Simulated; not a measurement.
**KNdS₂: density, localisation and related maps**

Input

```
crystal:
  lattice:
    - [2.0813, 1.2016391153, 7.2998666667]
    - [-2.0813, 1.2016391153, 7.2998666667]
    - [0.0, -2.4032782305, 7.2998666667]
  atoms:
    - { symbol: Nd, position: [0.5, 0.5, 0.5], spin: 3.0 }
    - { symbol: K, position: [0.0, 0.0, 0.0] }
    - { symbol: S, position: [0.76405, 0.76405, 0.76405] }
    - { symbol: S, position: [0.23595, 0.23595, 0.23595] }
hamiltonian:
  xc: pbe
  pseudopotentials: { kind: paw }
magnetization:
  spin_polarized: true
kpoints:
  mp_grid: { grid: [8, 8, 8] }
scf:
  occupations: { method: fermi_dirac, width: 0.05 }
output:
  forces: true
  stress: true
  eigenvalues: true
  write_density: true
  write_potential: true
  elf: true
  volumetric_format: npy
```

Launched as:

```sh
dft run input.yaml --threads 2 --pin off --max-ram 5120MiB --backend cpu --events-out ev --progress --plain --runs-dir out
```

Below, planes, directions and counts refer to the conventional cell (a = 4.16 Å, b = 4.16 Å, c = 21.90 Å, α = 90.00°, β = 90.00°, γ = 120.00°).

Space group R-3m; the SCF solution may not be the lowest one; no Hubbard U on the f states and no spin–orbit coupling; the program warned that an open shell was started evenly filled; spin-polarised.

Method: Kohn-Sham DFT of a periodic cell, PBE, built-in PAW.

In a PAW calculation such maps are meaningful between the atoms, not at the nuclei.

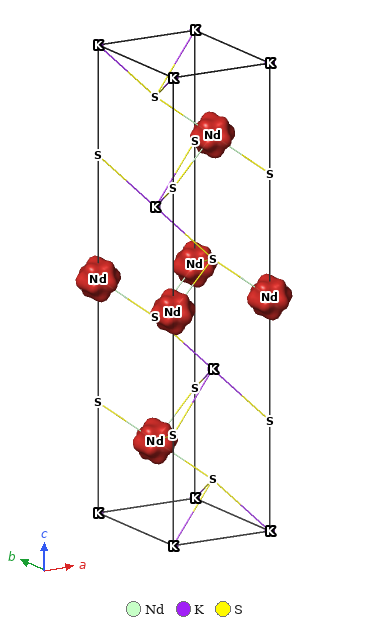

Figure 1. Isosurface of the spin density (up minus down) at +0.2 e/Å³ (red), seen at an oblique angle. Sticks mark near contacts.

### Where is the spin, and how is it ordered?

The spin density sits on Nd: +3.0 μB (×3) in one cell of 12 atoms, with smaller moments on S (up to −0.06 μB): parallel moments, as they must be, since the calculation's own cell holds one magnetic site. The cell of the calculation (4 atoms) carries 3.0 μB of net spin moment.

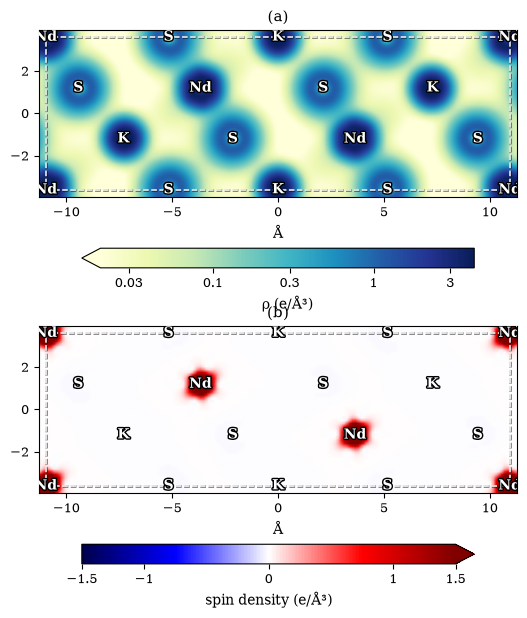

Figure 2. (a) valence electron density; (b) spin density on the (110) plane of the conventional cell.

### What does the map show?

The section cuts through Nd, K and S sites. Nd–S (2.84 Å): ρ at the midpoint is about 0.28 e/Å³. K–S (3.21 Å): the density is about 0.09 e/Å³ at the midpoint. Between the atoms the lowest density in this plane is 0.009 e/Å³.

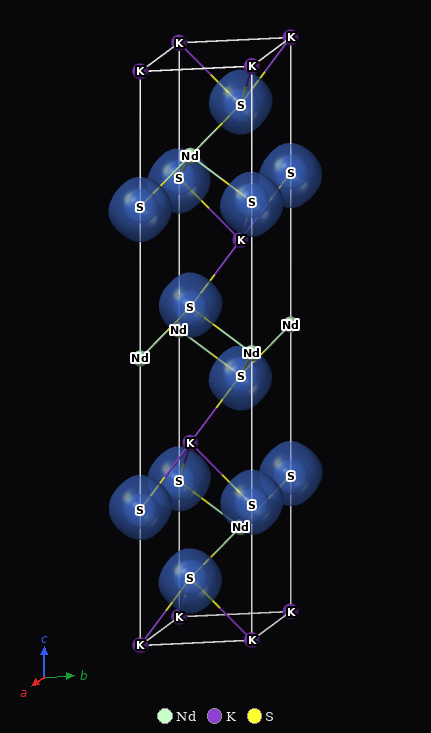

Figure 3. Isosurface of the ELF at 0.8 (blue), seen slightly off an axis. Only the valence region is drawn (cores and ρ < 0.01 e/Å³ removed). Sticks mark near contacts.

### Describe the localisation domains.

At this value the surface marks out six regions wrapped around S (the valence shell of each), counted in one cell of 12 atoms. Regions shared between cells count once. Profiles from the grid: Nd–S (2.84 Å): the ELF peaks at about 0.85 in the valence shell of S, 0.8 Å from its nucleus, and drops to about 0.20 between the two atoms: no localised pair shows between them. K–S (3.21 Å): the ELF peaks at about 0.85 in the valence shell of S, 0.9 Å from its nucleus, and drops to about 0.05 between the two atoms; a largely ionic contact.

Time and hardware: the PBE single point behind this (4 atoms in its input) took 22 s (wall time) on 2 threads of AMD EPYC 7B13 (Zen 3), with a peak memory of 0.61 GiB. The host was shared, and the program was a development build.
